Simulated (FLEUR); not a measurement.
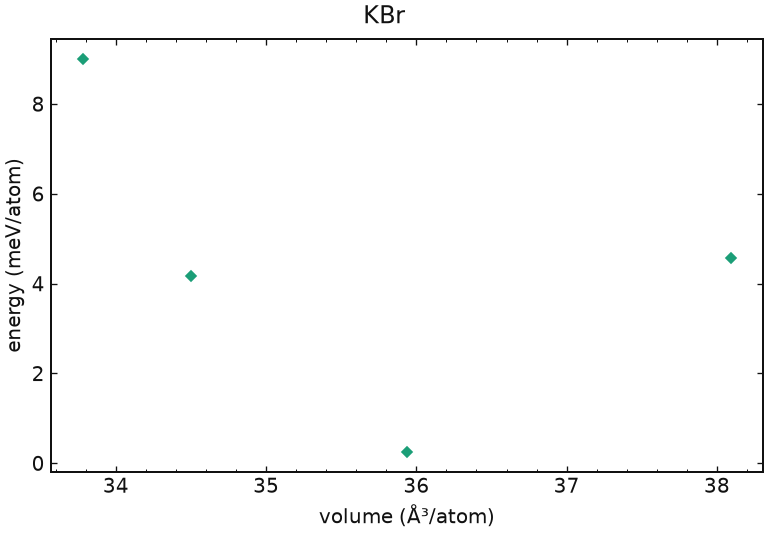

The plot gives the computed energy against volume for KBr, space group Fm-3m (No. 225).

Starting cell:
```
CELL_PARAMETERS angstrom
0.00000 3.30000 3.30000
3.30000 0.00000 3.30000
3.30000 3.30000 0.00000
ATOMIC_POSITIONS crystal
Br 0.50000 0.50000 0.50000
K 0.00000 0.00000 0.00000
```

Method: all-electron LAPW DFT, no spin polarisation; energies at scaled volumes of the given cell, shape and fractions fixed, counted from the fit's minimum, third-order Birch-Murnaghan fit (FLEUR MaX-R8.1 (later development tree)). Level: r2SCAN.

| setting | value |
| --- | --- |
| k mesh | 7×7×7 |
| occupations | Fermi–Dirac |
| smearing width | 0.05 eV |
| potentials | all electron |
| program settings | basis FLAPW, kmax 4.1 1/bohr |

The point at volume 37.37 Å³/atom is left out of the plot. What does the calculation give there?

```json
{"volume (Å³/atom)": "37.37", "energy (meV/atom)": "1.63"}
```
